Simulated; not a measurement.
# Spectral function of monolayer 1T-TiI₂

A single sheet of 1T-TiI₂, cut from the crystal (space group P3̄m1), with relaxed atoms (a = 3.860 Å in the plane). On the left, the states along lines of the zone; on the right, cuts at fixed wave vector, each scaled to its own maximum. Computed with LDA (a plane-wave cutoff of 420 eV and 12 × 12 × 1 k-points). Zero is the Fermi level.

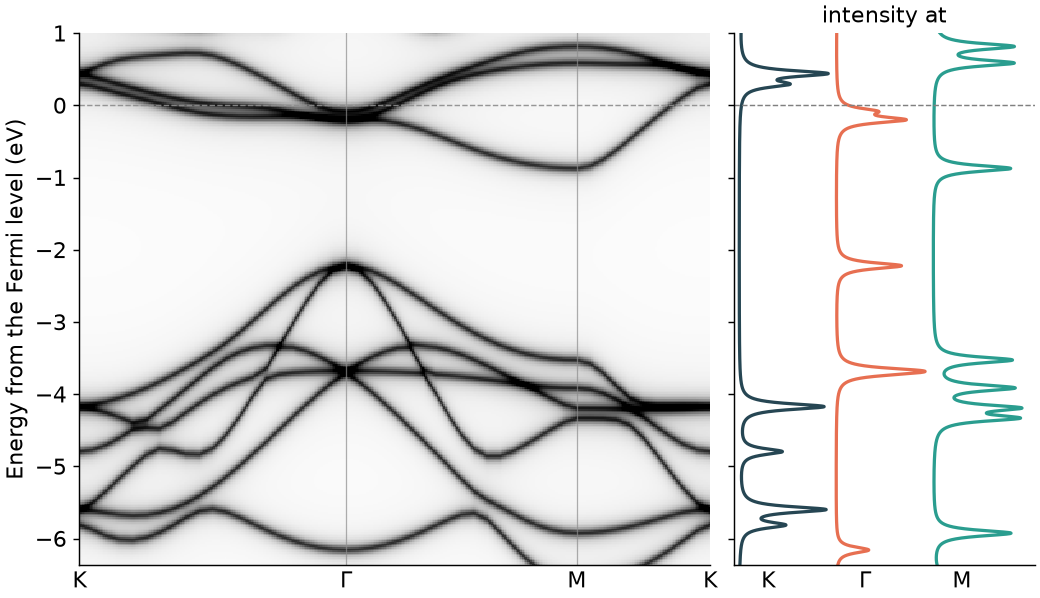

**At which energies does the curve at K peak, counting down from zero?** At −4.17, −4.79, −5.60 and −5.81 eV.

**Is this a metal or does it have a gap?** Bands cross the Fermi level on this path, so the sheet is a metal in this calculation.

For this picture levels are drawn 100 meV wide (full width at half height), and joined by number between the computed points, so a crossing can look like a narrow gap; dark means much weight. Intensities here are pure spectral weight; light polarisation and matrix elements would change them. Photoemission itself sees only the part below zero. Whether TiI₂ takes this crystal structure at room conditions isn't tested here. The run leaves spins out, which could split the bands at the Fermi level. The run has no spin–orbit coupling, which matters for I.

Cost of the run (SCF, states at listed k-points, fields at the nuclei and DOS, LDA, TiI2, 3 atoms, k-mesh 12×12×1, cutoff 420 eV): 5.7 s of wall time on 4 threads of Intel Xeon Platinum 8488C (Sapphire Rapids), shared host.
